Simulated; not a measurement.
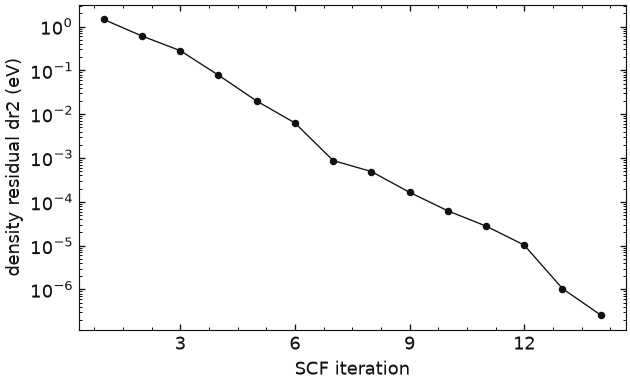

The plot shows the SCF iterations of a calculation: density residual dr2.

TePt (4 atoms in the cell), run with an electronic-structure code.

```
crystal:
  lattice:
    - [1.98606392171, 1.146654539811, 6.912845647403]
    - [-1.98606392171, 1.146654539811, 6.912845647403]
    - [0.0, -2.293309079671, 6.912845647394]
  atoms:
    - { symbol: Te, position: [0.5957823496, 0.5957823496, 0.5957823496] }
    - { symbol: Te, position: [0.4042176504, 0.4042176504, 0.4042176504] }
    - { symbol: Pt, position: [0.8693599822, 0.8693599822, 0.8693599822], spin: 2.0, spin_axis: [0, 0, 1] }
    - { symbol: Pt, position: [0.1306400178, 0.1306400178, 0.1306400178], spin: 2.0, spin_axis: [0, 0, 1] }
basis:
  ecutwfc: 500
  ecutrho_ratio: 4
kpoints:
  mp_grid: { grid: [10, 10, 10] }
hamiltonian:
  xc: r2scan
  pseudopotentials: { kind: paw_fr }
scf:
  occupations: { method: gaussian, width: 0.05 }
output:
  forces: true
  stress: true
magnetization:
  noncollinear: true
  spin_orbit: true
```

Run as:
```bash
dft run input.yaml --threads 4 --pin off --max-ram 7168MiB --backend cpu --events-out ev --progress --plain --runs-dir out
```

> Was self-consistency reached?

It was still iterating, at step 14, when the time limit ended it. The residual is still falling at the last step (down to 2.6 × 10⁻⁷). The program keeps the magnetisation out of the quasi-Newton mixer until iteration 7 and then restarts the mixer with it.

> What is the residual at the start and at the end?

It starts near 1 and ends near 3 × 10⁻⁷ eV.

The run behind this (4 atoms in its input) was stopped at its time limit after 2.7 min of wall time on 4 threads of Arm Neoverse V2, with a peak memory of 2.3 GiB. The host was shared, and the program was a development build.
